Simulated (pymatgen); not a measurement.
# Replacing Hf by Ce in Ba₂HfO₄: what the powder lines tell

Ba₂HfO₄, tetragonal, space group I4/mmm (No. 139), a = 4.161 Å and c = 13.556 Å (computed by DFT). Kinematic patterns for neutrons of 1.594 Å, with 50 % of the Hf atoms replaced at random by Ce. Each pattern is scaled to its strongest line.

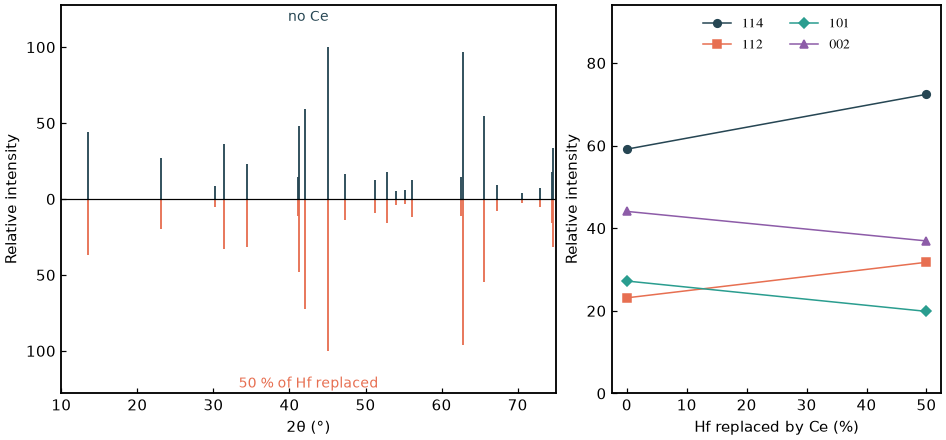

(114) at 42.05° changes most, from 59 % of the strongest line to 72 %. The cell was kept fixed, so the lines stay where they are; in a real solid solution the lattice constants would change too and shift them. The structure is taken as given: this run doesn't tell whether it is the form that the compound takes at room conditions.

Wall times of the underlying runs (pymatgen, neutron powder pattern, Ba2HfO4): 2 runs, 1.2 s each, on 1 thread of Arm Neoverse V2, shared host.
